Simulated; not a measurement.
# How LiF expands on heating

Griceite (LiF, space group Fm3̄m, No. 225), with a = 3.909 Å. Computed with LDA phonons from the program in the quasi-harmonic approximation.

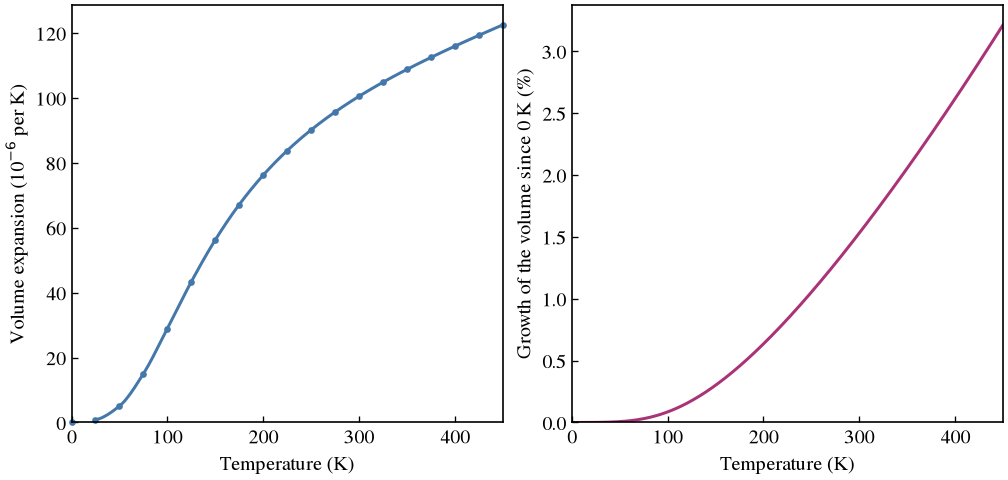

At 300 K the volume grows by 100.5 × 10⁻⁶ per kelvin, which is 33.5 × 10⁻⁶ for a length. From 0 to 450 K the volume grows by 3.21 % in all. The quasi-harmonic approximation behind this lets the phonons depend on the volume and on nothing else, which fails near melting.

Run time: 32 s on 4 threads of Arm Neoverse V2, shared host (DFPT phonons, LDA, LiF, 2 atoms, k-mesh 12×12×12, cutoff 420 eV, q-mesh 4×4×4).
